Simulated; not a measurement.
Single-point calculation of CH4BNSi

- system: CH4BNSi
- method: RKS PBE0-D4/def2-TZVPP

The geometry was changed on purpose from one at this level: PBE0-D4/def2-TZVP.

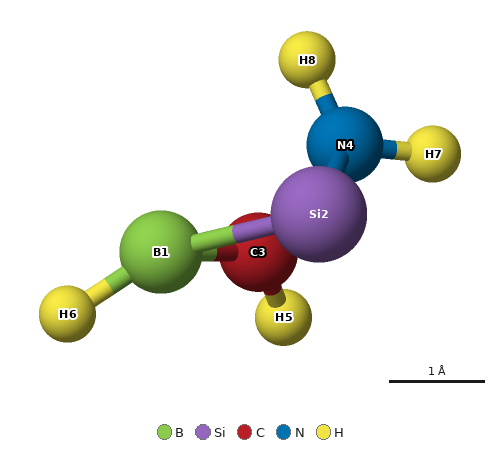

Fig. 1: The structure as given in the input (ball-and-stick view, seen at a tilt; atoms are numbered from 1 in the order of the input). Bond lengths as drawn: B–C 1.48 Å, B–H 1.19 Å, B–Si 1.94 Å, C–H 1.09 Å, C–N 1.46 Å, H–N 1.01 Å and N–Si 1.98 Å.

## Key numbers

- outcome: converged
- total energy: −11138.1304 eV
- mean-field energy: −11137.9878 eV
- dispersion energy: −0.1426 eV
- SCF solution under orbital rotations: stable
- HOMO: −5.46 eV
- LUMO: −0.90 eV
- hardware: 2 threads of Arm Neoverse V1, 23 GiB of memory available, shared host
- wall time: 3 s (CPU time 5.7 s)
- peak memory: 0.4 GiB

## Input file
```yaml
crystal:
  periodic: [false, false, false]
  atoms:
    - {symbol: B, position_ang: [0.919551, 0.130923, 1.040940]}
    - {symbol: Si, position_ang: [-0.935534, -0.378228, 1.305111]}
    - {symbol: C, position_ang: [0.250362, 0.490149, -0.224974]}
    - {symbol: N, position_ang: [-0.657934, -0.572823, -0.643784]}
    - {symbol: H, position_ang: [0.226222, 1.383570, -0.846765]}
    - {symbol: H, position_ang: [1.817569, 0.653317, 1.618162]}
    - {symbol: H, position_ang: [-1.420250, -0.304959, -1.257263]}
    - {symbol: H, position_ang: [-0.199987, -1.401948, -0.991429]}
basis:
  gaussian: {orbitals: def2-TZVPP}
hamiltonian: {xc: pbe0, dispersion: d4}
output: {orbitals: {seedname: orbitals}}
```

Command:
```bash
dft run in.yaml --threads 2 --pin off --events-out ev --progress --plain --max-ram 4352MiB
```

## Log
```
Functional definition: PBE0
  name "PBE0"
  cite "Adamo & Barone, J. Chem. Phys. 110, 6158 (1999) doi:10.1063/1.478522"
  cite "Perdew, Burke & Ernzerhof, Phys. Rev. Lett. 77, 3865 (1996) doi:10.1103/PhysRevLett.77.3865"
  parent pbe
  parameter a = 0.25
  parameter kappa = 0.804
  parameter beta = 0.06672455060314922
  exchange = (1 - a)*pbe_x(kappa = kappa, mu = beta*pi^2/3) + a*exact_x
  correlation = pbe_c(beta = beta)
1031 factors; their error is unknown
mean field evaluation 1: about -11128.3124 eV, gradient 6.2e1 eV
mean field evaluation 2: about -11104.5766 eV, gradient 1.1e2 eV
mean field evaluation 4: about -11137.7878 eV, gradient 8.4e0 eV
mean field evaluation 8: about -11137.9728 eV, gradient 1.4e-1 eV
mean field evaluation 16: about -11137.9878 eV, gradient 3.8e-4 eV
mean field -11137.98777280 eV, -409.3135010511 hartree, gradient 6.7e-5 eV, S^2 0.000000; 0 other end points of the search recorded, 0 dependent functions left out
reference -11137.98780168 eV, -409.3135021124 hartree; 18, 18 occupied and 173, 173 virtual orbitals, 1031 factors
Total energy: -11138.13038118 eV, -409.3187418124 hartree
```

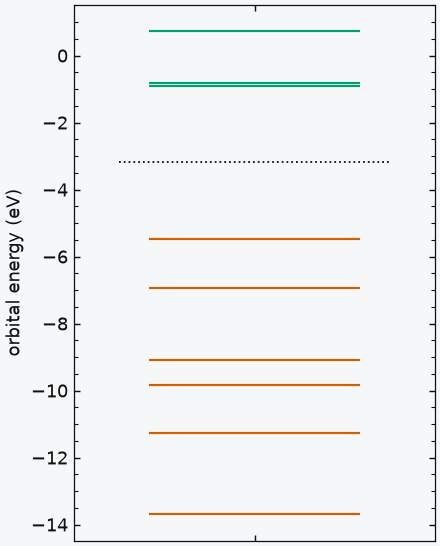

Fig. 2: Orbital energies near the frontier; the dotted line parts filled from empty levels, and levels within 0.02 eV of each other stand side by side. Highest filled −5.46 eV, lowest empty −0.90 eV, 4.56 eV apart.
